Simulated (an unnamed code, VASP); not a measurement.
**GePt in two plane-wave programs**

Wanted: the spread between two codes on one cell, functional and k mesh.

Program: the unnamed code. Level of theory: plane waves, with VASP 6.6.1 beside it; single point at PBE. Results are calculated unless marked as measured.

**1. Set-up**

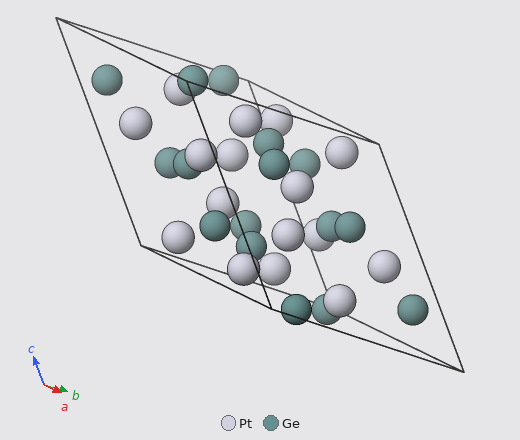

The starting structure, seen slightly off an axis (platinum light grey, germanium teal).

**2. VASP: single point, PBE**

With cell and atoms fixed, the geometry can't cause a difference; cores, projectors, grids and the points listed under the comparison can.

Lines of VASP's logs that name or quote its potential files are left out.

Contents of INCAR:

```
SYSTEM = GePt
PREC = Normal
ENCUT = 300
EDIFF = 1E-05
NELM = 120
ISMEAR = 1
SIGMA = 0.2
LREAL = Auto
ALGO = Fast
GGA = PE
NBANDS = 136
LASPH = .TRUE.
LORBIT = 11
LWAVE = .FALSE.
LCHARG = .FALSE.
KPAR = 4
NCORE = 2
```

Contents of POSCAR:

```
GePt
1.0
   -5.8975990762      3.6868494619      6.2184393535
    5.8975990762     -3.6868494619      6.2184393535
    5.8975990762      3.6868494619     -6.2184393535
Pt Ge
16 16
Direct
    0.7775383726      0.4028127152      0.3752743426
    0.2775383726      0.9028127152      0.3752743427
    0.2775383726      0.4028127152      0.8752743426
    0.7775383726      0.9028127152      0.8752743427
    0.2775383726      0.4022640300      0.3747256574
    0.7775383726      0.9022640300      0.3747256574
    0.7775383726      0.4022640299      0.8747256574
    0.2775383726      0.9022640300      0.8747256574
    0.7224616274      0.5977359700      0.6252743426
    0.2224616274      0.0977359701      0.6252743426
    0.2224616274      0.5977359700      0.1252743427
    0.7224616274      0.0977359701      0.1252743427
    0.2224616274      0.5971872848      0.6247256574
    0.7224616274      0.0971872848      0.6247256574
    0.7224616274      0.5971872848      0.1247256574
    0.2224616274      0.0971872848      0.1247256574
    0.5825677417      0.6127194037      0.7801516621
    0.0825677417      0.1127194037      0.7801516621
    0.0825677417      0.6127194037      0.2801516621
    0.5825677417      0.1127194037      0.2801516621
    0.5825677416      0.8024160796      0.4698483380
    0.0825677417      0.3024160796      0.4698483380
    0.0825677417      0.8024160796      0.9698483380
    0.5825677417      0.3024160796      0.9698483380
    0.4174322584      0.1975839204      0.5301516621
    0.9174322584      0.6975839204      0.5301516621
    0.9174322584      0.1975839204      0.0301516621
    0.4174322584      0.6975839204      0.0301516621
    0.4174322583      0.3872805963      0.2198483380
    0.9174322584      0.8872805963      0.2198483380
    0.9174322584      0.3872805963      0.7198483380
    0.4174322583      0.8872805963      0.7198483380
```

Contents of KPOINTS:

```
Automatic mesh
0
Gamma
4 4 4
0 0 0
```

The projector-augmented-wave data sets are Pt and Ge (PBE family, release 64).

The run is started by

```console
$ mpirun -np 8 vasp_std
```

Numbers of over 12 decimals in the logs are rounded to 6 here.

The log of the run:

```text
[banner, memory and clock lines left out]
running    8 mpi-ranks, on    1 nodes
[...]
LDA part: xc-table for (Slater+PW92), standard interpolation
 POSCAR, INCAR and KPOINTS ok, starting setup
[...]
entering main loop
       N       E                     dE             d eps       ncg     rms          rms(c)
DAV:   1     0.845122517889E+03    0.84512E+03   -0.73731E+04  4896   0.958E+02
DAV:   2    -0.132098708652E+03   -0.97722E+03   -0.92658E+03  5536   0.224E+02
DAV:   3    -0.189953568223E+03   -0.57855E+02   -0.55824E+02  5840   0.479E+01
DAV:   4    -0.191555026293E+03   -0.16015E+01   -0.15808E+01  5792   0.785E+00
[...]
RMM:  13    -0.184653196718E+03   -0.13792E-06   -0.31655E-04  5673   0.378E-02    0.160E-02
RMM:  14    -0.184653208423E+03   -0.11704E-04   -0.11525E-04  5018   0.187E-02    0.104E-02
RMM:  15    -0.184653209389E+03   -0.96653E-06   -0.22097E-05  3320   0.101E-02
   1 F= -.18465321E+03 E0= -.18465335E+03  d E =0.427198E-03
```

From OUTCAR (step 2):

```text
  Total       -3.4632498      3.3206690     -2.9178159      0.0000000      0.0000000      0.0000000
  in kB      -10.2594093      9.8370328     -8.6436352      0.0000000      0.0000000      0.0000000
  external PRESSURE =      -3.0220039 kB  Pullay stress =       0.0000000 kB

 POSITION                                       TOTAL-FORCE (eV/Angst)
 -----------------------------------------------------------------------------------
      0.00324      2.76514      5.00632         0.024294      0.000000      0.078908
      5.90084     -0.92171      5.00632         0.024294      0.000000      0.078908
      5.90084      2.76514     -1.21212         0.024294      0.000000      0.078908
      5.90084      2.76514      5.00632         0.024294      0.000000      0.078908
      2.94556      0.92171      1.89710        -0.024294     -0.000000      0.078908
      2.94556      0.92171      8.11554        -0.024294     -0.000000      0.078908
      2.94556      4.60856      1.89710        -0.024294     -0.000000      0.078908
      8.84316      0.92171      1.89710        -0.024294     -0.000000      0.078908
      2.95204      2.76514      4.32134         0.024294      0.000000     -0.078908
      2.95204      2.76514     -1.89710         0.024294     -0.000000     -0.078908
      2.95204     -0.92171      4.32134         0.024294      0.000000     -0.078908
     -2.94556      2.76514      4.32134         0.024294     -0.000000     -0.078908
      5.89436      0.92171      1.21212        -0.024294     -0.000000     -0.078908
     -0.00324      4.60856      1.21212        -0.024294     -0.000000     -0.078908
[...]
-----------------------------------------------------------------------------------
    total drift:                                0.000001      0.000001     -0.000000

  FREE ENERGIE OF THE ION-ELECTRON SYSTEM (eV)
  ---------------------------------------------------
  free  energy   TOTEN  =      -184.6532093891 eV

  energy  without entropy=     -184.6536365868  energy(sigma->0) =     -184.65335179

[... 3 further parts left out ...]
[key lines of the parts left out:]
E-fermi :   8.2155
```

The run ends at a pressure of -0.30 GPa, with forces up to 0.083 eV/Å.

**3. The unnamed code: single point, PBE**

The unnamed code runs on its default PAW (the set named soft_2) files.

The same cell, functional, mesh and smearing now go to the unnamed code, which takes its cutoff from its data sets.

Contents of input.yaml:

```yaml
crystal:
  lattice:
    - [-5.8975990762, 3.6868494619, 6.2184393535]
    - [5.8975990762, -3.6868494619, 6.2184393535]
    - [5.8975990762, 3.6868494619, -6.2184393535]
  atoms:
    - { symbol: Pt, position: [0.7775383726, 0.4028127152, 0.3752743426] }
    - { symbol: Pt, position: [0.2775383726, 0.9028127152, 0.3752743427] }
    - { symbol: Pt, position: [0.2775383726, 0.4028127152, 0.8752743426] }
    - { symbol: Pt, position: [0.7775383726, 0.9028127152, 0.8752743427] }
    - { symbol: Pt, position: [0.2775383726, 0.40226403, 0.3747256574] }
    - { symbol: Pt, position: [0.7775383726, 0.90226403, 0.3747256574] }
    - { symbol: Pt, position: [0.7775383726, 0.4022640299, 0.8747256574] }
    - { symbol: Pt, position: [0.2775383726, 0.90226403, 0.8747256574] }
    - { symbol: Pt, position: [0.7224616274, 0.59773597, 0.6252743426] }
    - { symbol: Pt, position: [0.2224616274, 0.0977359701, 0.6252743426] }
    - { symbol: Pt, position: [0.2224616274, 0.59773597, 0.1252743427] }
    - { symbol: Pt, position: [0.7224616274, 0.0977359701, 0.1252743427] }
    - { symbol: Pt, position: [0.2224616274, 0.5971872848, 0.6247256574] }
    - { symbol: Pt, position: [0.7224616274, 0.0971872848, 0.6247256574] }
    - { symbol: Pt, position: [0.7224616274, 0.5971872848, 0.1247256574] }
    - { symbol: Pt, position: [0.2224616274, 0.0971872848, 0.1247256574] }
    - { symbol: Ge, position: [0.5825677417, 0.6127194037, 0.7801516621] }
    - { symbol: Ge, position: [0.0825677417, 0.1127194037, 0.7801516621] }
    - { symbol: Ge, position: [0.0825677417, 0.6127194037, 0.2801516621] }
    - { symbol: Ge, position: [0.5825677417, 0.1127194037, 0.2801516621] }
    - { symbol: Ge, position: [0.5825677416, 0.8024160796, 0.469848338] }
    - { symbol: Ge, position: [0.0825677417, 0.3024160796, 0.469848338] }
    - { symbol: Ge, position: [0.0825677417, 0.8024160796, 0.969848338] }
    - { symbol: Ge, position: [0.5825677417, 0.3024160796, 0.969848338] }
    - { symbol: Ge, position: [0.4174322584, 0.1975839204, 0.5301516621] }
    - { symbol: Ge, position: [0.9174322584, 0.6975839204, 0.5301516621] }
    - { symbol: Ge, position: [0.9174322584, 0.1975839204, 0.0301516621] }
    - { symbol: Ge, position: [0.4174322584, 0.6975839204, 0.0301516621] }
    - { symbol: Ge, position: [0.4174322583, 0.3872805963, 0.219848338] }
    - { symbol: Ge, position: [0.9174322584, 0.8872805963, 0.219848338] }
    - { symbol: Ge, position: [0.9174322584, 0.3872805963, 0.719848338] }
    - { symbol: Ge, position: [0.4174322583, 0.8872805963, 0.719848338] }
hamiltonian:
  xc: pbe
  pseudopotentials: { kind: paw }
kpoints:
  mp_grid: { grid: [4, 4, 4] }
scf:
  occupations: { method: methfessel_paxton, width: 0.2 }
  n_extra_bands: 12
output:
  forces: true
  stress: true
  eigenvalues: true
```

The run is started by

```console
$ dft run input.yaml --threads 8 --pin off --max-ram 18432MiB --backend cpu --events-out ev --progress --plain --runs-dir out
```

The log of the run:

```text
scf.n_extra_bands = 12 over 256 filled bands (N_el = 512.0): the run solves 268 bands
Engine: dft, aarch64-unknown-linux-gnu
Pseudopotentials: kind: paw
Pseudopotential: Pt, paw, valence charge 18, recommended cutoff 420 eV (normal), Pt.paw
Pseudopotential: Ge, paw, valence charge 14, recommended cutoff 420 eV (normal), Ge.paw
Functional definition: PBE
  parameter kappa = 0.804
  parameter beta = 0.066725
  exchange = pbe_x(kappa = kappa, mu = beta*pi^2/3)
  correlation = pbe_c(beta = beta)
Crystal: 32 atoms, lattice volume = 540.844 Å³
Basis set: ecut = 420 eV, 10599 PW (Γ), exchange–correlation on 128×128×128 points (8 copies of the dense FFT grid, shifted against one another)
Bands: 268, of which v1, the nominal top of the filled ones, is band 256 counted from 1 (255 counted from 0)
Symmetry: 32 space group operations
Space group: Pnma (ITA 62), of the structure as read, at distance tolerance 8.1e-5 Å
k-points: 18 of 64
Non-local potential: Pt, projectors of the file, l = 0: 3, l = 1: 2, l = 2: 2, l = 3: 1
Non-local potential: Ge, projectors of the file, l = 0: 2, l = 1: 2, l = 2: 3, l = 3: 1
PAW form: soft (Blöchl's): semilocal exchange-correlation on the pseudo side does not see the compensation charge
PAW one-centre angular grid: Pt, 590 points (default); XC on 64 Gauss nodes
PAW one-centre angular grid: Ge, 590 points (default); XC on 64 Gauss nodes
Initial density: superposition of atomic densities (neutral atoms: chi_scale 0, normalization atom), corrected by the library's trained network
Initial wavefunctions: pseudopotential atomic-orbital guess
Functional: x = pbe(κ = 0.804, μ = 0.219515), c = pbe(β = 0.066725)
SCF iter   1: F=—  HF=-269102.771604 eV  |F-HF|=—  |Δ(HF+E_count)|=         —  Δρ=2.56e-3  dr2=1.11e-2  ethr=1.77e-3  ⟨swp⟩=5.0  Hψ=16593  notcnv=0
preconditioner: auto → Kerker (q_TF=auto, 2.703 Å⁻¹)  [metal: Δε(μ)=0.044 eV  Ē_g=14.211 eV  σ=0.200 eV  W_gap=0.18  n_scr=162 (ndim 8)  ℏωp=31.3 eV  f_vac=0.002  D(μ)=8.94/eV (n_scr^D=46)]
SCF iter   2: F=—  HF=-269102.786679 eV  |F-HF|=—  |Δ(HF+E_count)|=   1.51e-2  S|Δr|=    0.00e0  Δρ=1.48e-3  dr2=3.74e-3  ethr=2.17e-6  ⟨swp⟩=4.0  Hψ=12797  notcnv=0
SCF iter   3: F=—  HF=-269102.790767 eV  |F-HF|=—  |Δ(HF+E_count)|=   4.09e-3  S|Δr|=    0.00e0  Δρ=2.57e-4  dr2=2.47e-4  ethr=7.30e-7  ⟨swp⟩=2.0  Hψ=8259  notcnv=0
SCF iter   4: F=—  HF=-269102.790715 eV  |F-HF|=—  |Δ(HF+E_count)|=   5.24e-5  S|Δr|=    0.00e0  Δρ=9.31e-5  dr2=2.78e-5  ethr=4.82e-8  ⟨swp⟩=2.0  Hψ=8260  notcnv=0
SCF iter   5: F=—  HF=-269102.790228 eV  |F-HF|=—  |Δ(HF+E_count)|=   4.87e-4  S|Δr|=    0.00e0  Δρ=2.37e-5  dr2=2.68e-6  ethr=5.42e-9  ⟨swp⟩=2.0  Hψ=6819  notcnv=0
SCF iter   6: F=—  HF=-269102.790229 eV  |F-HF|=—  |Δ(HF+E_count)|=   9.65e-7  S|Δr|=    0.00e0  Δρ=7.14e-6  dr2=2.37e-7  ethr=5.23e-10  ⟨swp⟩=2.0  Hψ=6820  notcnv=0
SCF iter   7: F=-269102.790229 eV  HF=-269102.790229 eV  |F-HF|=1.11e-8  |Δ(HF+E_count)|=   7.04e-8  S|Δr|=    0.00e0  Δρ=1.99e-6  dr2=3.22e-8  ethr=1.95e-11  ⟨swp⟩=6.2  Hψ=17372  notcnv=0
SCF 1 converged in 7 iterations: F = -269102.790229 eV  dr2 = 3.22e-8
  greatest PAW one-centre occupation: 1.000 electrons in one spin orbital (limit 2), on the Pt atom at site 11 (counted from 0), in its partial waves of l = 0
SCF converged after 7 iterations
Stability not checked: this state was not tested for a lower state beside it, because cold or Methfessel-Paxton smearing, or corrected tetrahedra, fill the levels in a way that the test cannot read (fill_not_monotonic; see scf.lower_state_search)
Free energy (F): -269102.790229 eV
Harris-Foulkes:  -269102.790229 eV  (|F-HF|=1.11e-8)
Internal energy: -269102.790550 eV  (E = F + TS)
E sigma→0 (E₀):  -269102.790309 eV
Entropy (-TS):   0.000320 eV (0.010 meV/atom)
Fermi energy:    16.855289 eV
Step filling:    the computed levels leave a gap of 0.0041 eV = 0.0 smearing widths at the electron count; against every level under it full and every level over it empty, smearing changes F+E_penalty+E_count by +3.013 meV and its σ→0 estimate by +2.933 meV
--- Per-component energies (eV) ---
  E_band       = -4695.677037
  E_kinetic    = 11999.289855
  E_local      = -61601.093785  (includes V_loc(G=0)·N_el)
  E_nonlocal   = 9888.701882
  E_hartree    = 25270.127835
  E_xc         = -5406.172967
  E_vxc        = -5891.604966  (∫ρ·V_xc dr)
  E_paw        = -183588.442418  (= ΣΔE_a)
  E_vpaw       = -9631.198498  (= ΣTr[D̂ρ^β])
  E_aug_tail   = 0.008702  (compensation charges beyond the density's cutoff)
  E_ewald      = -65665.209654
  E_smearing   = 0.000320  (= −TS)
  E_closure    = 0.000000  (closes the sum)
  Σ components = -269102.790229   (vs F -269102.790229, Δ=0.00e0)
--- Forces (eV/Å), atoms counted from 1 ---
  atom   1  Pt     0.02994339    -0.00000000     0.06753262
  atom   2  Pt     0.02994339    -0.00000000     0.06753262
  atom   3  Pt     0.02994339    -0.00000000     0.06753262
  atom   4  Pt     0.02994339     0.00000000     0.06753262
  atom   5  Pt    -0.02994339    -0.00000000     0.06753262
  atom   6  Pt    -0.02994339    -0.00000000     0.06753262
  atom   7  Pt    -0.02994339    -0.00000000     0.06753262
  atom   8  Pt    -0.02994339     0.00000000     0.06753262
  atom   9  Pt     0.02994339    -0.00000000    -0.06753262
  atom  10  Pt     0.02994339     0.00000000    -0.06753262
  atom  11  Pt     0.02994339     0.00000000    -0.06753262
  atom  12  Pt     0.02994339    -0.00000000    -0.06753262
  atom  13  Pt    -0.02994339    -0.00000000    -0.06753262
  atom  14  Pt    -0.02994339    -0.00000000    -0.06753262
  atom  15  Pt    -0.02994339    -0.00000000    -0.06753262
  atom  16  Pt    -0.02994339    -0.00000000    -0.06753262
  atom  17  Ge     0.03765393    -0.00000000     0.00937734
  atom  18  Ge     0.03765393    -0.00000000     0.00937734
  atom  19  Ge     0.03765393     0.00000000     0.00937734
  atom  20  Ge     0.03765393    -0.00000000     0.00937734
  atom  21  Ge    -0.03765393     0.00000000     0.00937734
  atom  22  Ge    -0.03765393     0.00000000     0.00937734
  atom  23  Ge    -0.03765393     0.00000000     0.00937734
  atom  24  Ge    -0.03765393     0.00000000     0.00937734
  atom  25  Ge     0.03765393     0.00000000    -0.00937734
  atom  26  Ge     0.03765393    -0.00000000    -0.00937734
  atom  27  Ge     0.03765393    -0.00000000    -0.00937734
  atom  28  Ge     0.03765393     0.00000000    -0.00937734
  atom  29  Ge    -0.03765393     0.00000000    -0.00937734
  atom  30  Ge    -0.03765393     0.00000000    -0.00937734
  atom  31  Ge    -0.03765393     0.00000000    -0.00937734
  atom  32  Ge    -0.03765393     0.00000000    -0.00937734
  max |Σ_I F_I| component: 5.55e-17 eV/Å
--- Stress (GPa, compression-positive) ---
       -0.973768      -0.000000      -0.000000
       -0.000000       1.130844       0.000000
       -0.000000       0.000000      -0.710151
  P = ⅓ Tr σ = -0.1844 GPa (-1.844 kbar)
--- Band table (eV; the first three rows and the last of 18) ---
  k-point 0: bands = [... 252 lower, 15.8568, 15.8607, 17.2939, 17.2939, 17.4377, 17.4587, 17.4587, 17.4587, ... 8 higher]
  k-point 1: bands = [... 252 lower, 15.7842, 15.9429, 17.0157, 17.0157, 17.0545, 17.4024, 17.4024, 17.4689, ... 8 higher]
  k-point 2: bands = [... 252 lower, 16.4039, 16.4039, 16.4039, 16.4039, 17.1241, 17.1241, 17.1241, 17.1241, ... 8 higher]
  k-point 17: bands = [... 252 lower, 16.6859, 16.6859, 16.7134, 16.7134, 16.7984, 16.7984, 18.1373, 18.1373, ... 8 higher]
```

Run time: 54 s. Hardware: 8 threads of Arm Neoverse N1, shared host; peak memory 6.3 GiB.

The run ends at a pressure of -0.18 GPa, with forces up to 0.074 eV/Å.

**4. Comparison**

Known differences besides the PAW data sets themselves: the data sets hold 512 valence electrons in the unnamed code (default PAW (the set named soft_2) files) and 224 in VASP; the cutoff is 420 eV in the unnamed code and 300 eV in VASP (PREC = Normal, projectors in real space). Total energies have different zeros and are not compared.

Compared:

```csv
quantity,unnamed code,VASP,difference
pressure (GPa),-0.18,-0.30,+0.12
```

Forces on 10 of the 32 atoms, picked by the larger force of the two programs (eV/Å; atoms numbered as in POSCAR):

```csv
atom,"unnamed code x, y, z","VASP x, y, z"
Pt1,"0.030, 0.000, 0.068","0.024, 0.000, 0.079"
Pt2,"0.030, 0.000, 0.068","0.024, 0.000, 0.079"
Pt3,"0.030, 0.000, 0.068","0.024, 0.000, 0.079"
Pt4,"0.030, 0.000, 0.068","0.024, 0.000, 0.079"
Pt5,"-0.030, 0.000, 0.068","-0.024, 0.000, 0.079"
Pt6,"-0.030, 0.000, 0.068","-0.024, 0.000, 0.079"
Pt7,"-0.030, 0.000, 0.068","-0.024, 0.000, 0.079"
Pt8,"-0.030, 0.000, 0.068","-0.024, 0.000, 0.079"
Pt9,"0.030, 0.000, -0.068","0.024, 0.000, -0.079"
Pt10,"0.030, 0.000, -0.068","0.024, 0.000, -0.079"
```

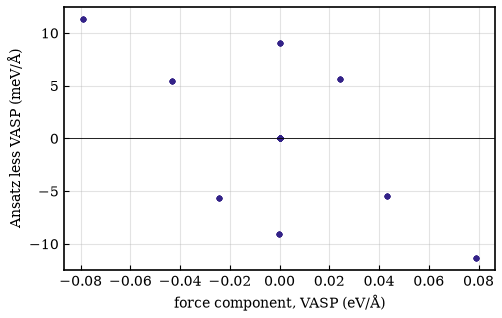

Difference of the force components against their size.

The forces differ by 6.8 meV/Å r.m.s., which is 17.8 % of the r.m.s. force of 0.04 eV/Å (both taken over all components). The unnamed code's pressure holds a Pulay correction of 0.06 GPa; VASP's holds none.

**5. Summary of results**

```
r.m.s. force difference (single point, PBE) : 6.8 meV/Å
```

The r.m.s. force difference is 6.8 meV/Å (single point, PBE), within the 12 meV/Å picked in this series as the mark of a large difference. How closely two codes agree says nothing of how well the functional describes the real material.

[Lines on the potential files, build, host, timing and source positions are cut from VASP's logs without a mark.]

[Logs are printed without paths, hosts, clocks, repeated set-up lines and the standing remarks that a program may print on its own settings, such as how far it seeks lower states.]

[Hosts, paths, dates, database ids (printed as entryN), source tags and the programs' standing remarks are cut or masked in the printed files.]
